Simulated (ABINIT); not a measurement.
Two runs on Ag3SI (R3).

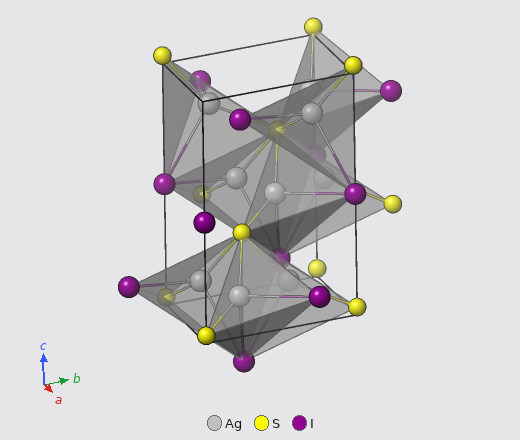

The structure (silver light grey, sulfur yellow, iodine purple). Bonds to atoms that aren't drawn are left out. Some periodic images of atoms are drawn too.

The structure is trigonal, space group R3 (No. 146). The conventional cell has a = 6.883 Å, b = 6.883 Å, c = 8.430 Å, α = 90.00°, β = 90.00°, γ = 120.00°. Nearest to Ag lie 2 S at 2.52 to 2.54 Å and 4 Ag at 3.01 to 3.11 Å and 2 I at 3.02 to 3.16 Å. Nearest to S lie 6 Ag at 2.52 to 2.54 Å. I has 6 Ag at 3.02 to 3.16 Å nearest. Farther neighbours and most contacts between anions are not listed.

```
Ag S I
1.0
     3.44169    1.98706    2.81013
    -3.44169    1.98706    2.81013
     0.00000   -3.97412    2.81013
Ag S I
3 1 1
Direct
  0.53000 0.88950 0.01750
  0.01750 0.53000 0.88950
  0.88950 0.01750 0.53000
  0.03190 0.03190 0.03190
  0.50000 0.50000 0.50000
```

The cell and positions come from the Crystallography Open Database and are kept as given unless a step says otherwise. Spin-orbit coupling is left out unless a run names it.

The first (ABINIT, G0W0 on LDA, norm-conserving files, 2×2×2 mesh, 175 bands, screening to 141.5 eV, Godby-Needs plasmon pole) moved the gap on the mesh from 0.52 eV to 1.17 eV.

Question: What gap does the second give (ABINIT, G0W0 on LDA, norm-conserving files, 2×2×2 mesh, 379 bands, screening to 217.7 eV, Godby-Needs plasmon pole)?

1.18 eV, that is +0.01 eV from the first. More bands and a higher cutoff deepen the correlation part, unequally for the two edges.

In the G0W0 run levels were corrected at 2 k points alone, so a gap called «on the mesh» is the least over those, and an edge elsewhere would be missed.

The 2×2×2 mesh is coarse for this cell, which bears on the long-range parts of exchange and screening.

Measured cost of this study's runs, whether or not they are used above (ABINIT, LDA, Ag3SI, 5 atoms, cutoff 39 Ha), all on 4 MPI ranks of Arm Neoverse V2, shared host:

| run | k-mesh | bands | screening cutoff | frequencies | wall time |
| --- | --- | --- | --- | --- | --- |
| SCF | 4×4×4 | – | – | – | 70 s |
| states at fixed density | 2×2×2 | 415 | – | – | 4 min |
| screening | 2×2×2 | 175 | 5.2 Ha | plasmon pole | 63 s |
| G0W0 self-energy | 2×2×2 | 175 | 5.2 Ha | plasmon pole | 24 s |
| screening | 2×2×2 | 379 | 8 Ha | plasmon pole | 3.5 min |
| G0W0 self-energy | 2×2×2 | 379 | 8 Ha | plasmon pole | 2.5 min |

Each time is that of one step. Some steps read the files of earlier runs, which need not all be listed here.

[Paths, hosts, dates, memory and timing lines, banners, echoed tables and standing remarks are left out of the program output.]

[Logs are printed without paths, hosts, clocks, repeated set-up lines and the standing remarks that a program may print on its own settings, such as how far it seeks lower states.]

[Runs of the session that timed out or met a known fault of the program may be left out.]

[Hosts, paths, dates, database ids (printed as entryN), source tags and the programs' standing remarks are cut or masked in the printed files.]

[G0W0 gaps are taken among the corrected bands and points alone; a level outside them can change the order at an edge.]

[Where the unnamed code stands beside ABINIT at settings called matched, ABINIT's density can come from a denser mesh and the files from another edition; pairs whose starting gaps differed by over 0.03 eV were left out, so agreement reads better than it is.]
